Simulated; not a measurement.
# Infrared lines of CaO

CaO (space group P6₃/mmc, No. 194), with a = 3.909 Å and c = 4.683 Å. The modes were computed with LDA by linear response (a plane-wave cutoff of 420 eV and 9 × 9 × 6 k-points), at the computed lattice constants. Each line is drawn with a width of 12 cm⁻¹, chosen for the plot; the lines are those of transverse modes, and the longitudinal ones of polar modes lie higher.

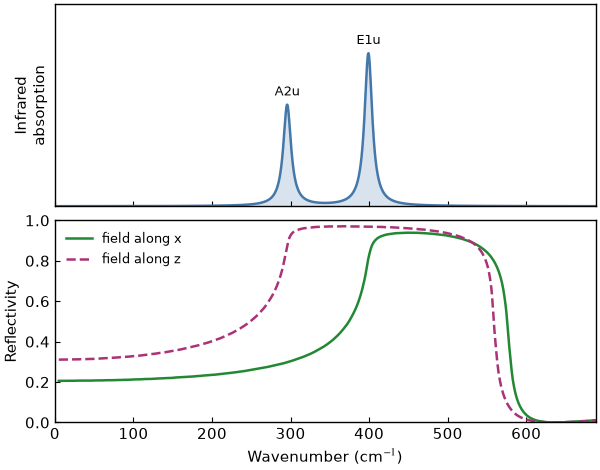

## Read from the plot

1. At which wavenumber is the strongest infrared line?
2. How many lines does the infrared spectrum show, counting those above 3 % of the strongest?

## Answers

1. 399.1 cm⁻¹.
2. Two, although there are 9 optical modes at the zone centre.

With the field along x more than 80 % of the light is reflected from about 400 to 560 cm⁻¹: the reststrahlen band. The reflectivity treats each mode as an oscillator whose damping is assumed to be 2 % of its frequency.

This is not the usual form of CaO, which has the space group Fm3̄m.

Measured cost: 74 s on 2 threads of Arm Neoverse V2, shared host (DFPT phonons, LDA, CaO, 4 atoms, k-mesh 9×9×6, cutoff 420 eV).
